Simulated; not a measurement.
# AgI: from ε₂ to the dielectric constant ε∞

AgI, cubic, space group F4̄3m (No. 216), a = 6.473 Å. The response was computed with PBE and spin–orbit coupling, from independent transitions between the bands, on a mesh of 8 × 8 × 8 k-points, with Gaussian lines of 0.25 eV full width.

All transitions between bands add to the electrons' share of the dielectric constant, ε∞, each weighted by the inverse of its energy.

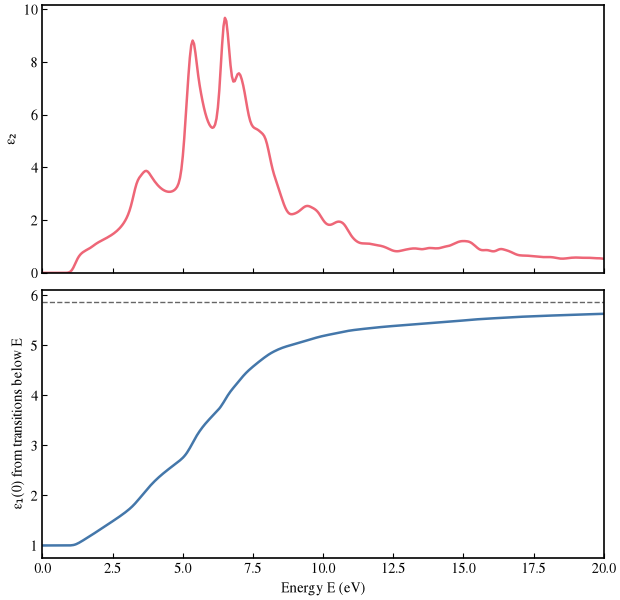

The lower curve adds up the transitions by ε₁(0) = 1 + (2/π) ∫ ε₂(E)/E dE, from zero to the energy on the axis. The dashed line marks where the run's own curve of ε₁ starts, 5.87. Half of what exceeds 1 is reached at 5.8 eV; transitions above 8 eV add 1.07. The integral ends at 5.63, so a small part comes from transitions beyond the plot. Weighted with E instead of 1/E, the same integral counts electrons: up to 20 eV it comes to 10.8 electrons for each AgI.

Without local fields ε∞ as a rule comes out larger than with them. The attraction between electron and hole is left out; it would move strength to lower energies. Since PBE tends to underestimate gaps, a measured ε∞ is probably lower.

Measured cost: 52 s on 4 threads of Intel Xeon Platinum 8559C (Emerald Rapids), shared host (SCF and optical response, PBE, spin-orbit, AgI, 2 atoms, k-mesh 6×6×6, cutoff 420 eV, dense mesh 8×8×8).
